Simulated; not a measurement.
# Tl: Eliashberg function

Tl, hexagonal, space group P6₃/mmc (No. 194); a = 3.571 Å and c = 5.671 Å. Computed with PBE: phonons by linear response on 6 × 6 × 3 wavevectors and couplings interpolated to a 36 × 36 × 20 mesh, at the computed lattice constants.

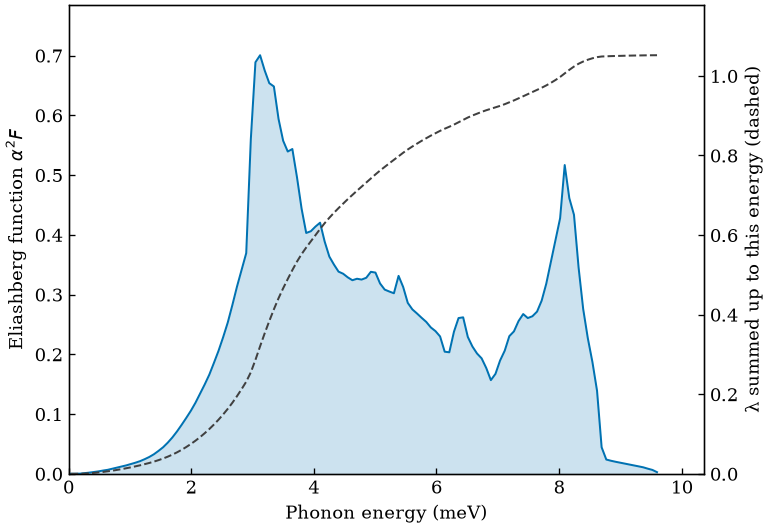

α²F counts the phonons at each energy, weighted by how strongly they scatter electrons at the Fermi level; λ is twice the integral of α²F(ω)/ω. The dashed line ends at λ = 1.05. Phonons under 3.7 meV supply half of it. The logarithmic mean of the phonon energies, weighted by the coupling, is 3.8 meV. With μ* = 0.1 for the Coulomb repulsion the Allen–Dynes formula turns these numbers into a superconducting transition near 3.5 K, an estimate that depends strongly on λ and μ*. The density of states at the Fermi level is 0.45 per eV, spin and cell.

Spin–orbit coupling is left out; with Tl in the crystal it can change these values noticeably.

Measured cost: 5.8 min on 1 × NVIDIA GB200 (shared by up to 2 runs) with 16 threads of Arm Neoverse V2, shared host (DFPT phonons and electron-phonon coupling, PBE, Tl, 2 atoms, k-mesh 18×18×9, cutoff 420 eV, q-mesh 6×6×3, dense mesh 36×36×20).
